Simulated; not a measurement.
# Structure: ZrBrN monolayer

ZrBrN monolayer; a = 3.623 Å in the plane. The picture shows the structure after relaxing cell and atoms with PBEsol.

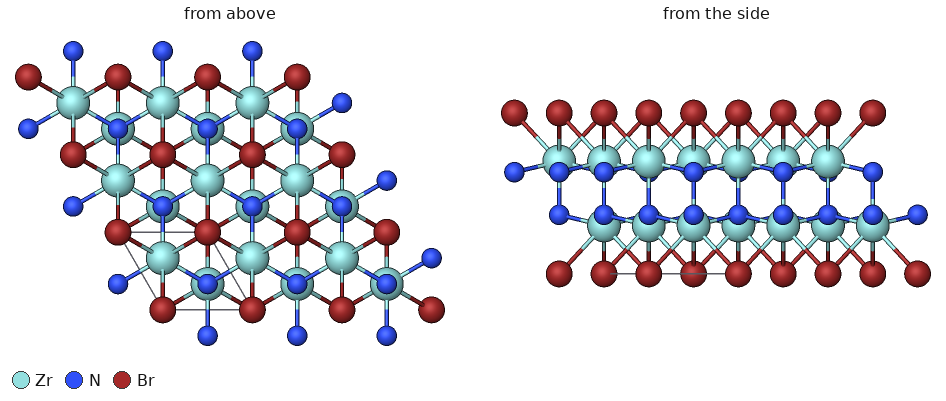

From bottom to top the planes hold Br, Zr, N, N, Zr, Br, and the layer measures 6.51 Å from the lowest to the highest nuclei. Each Zr has four N and three Br neighbours, 2.14–2.87 Å away.

Cost of the run (cell relaxation, PBEsol, ZrBrN, 6 atoms, k-mesh 10×10×1, cutoff 420 eV): 10 s of wall time on 4 threads of Intel Xeon 6975P-C (Granite Rapids), shared host.
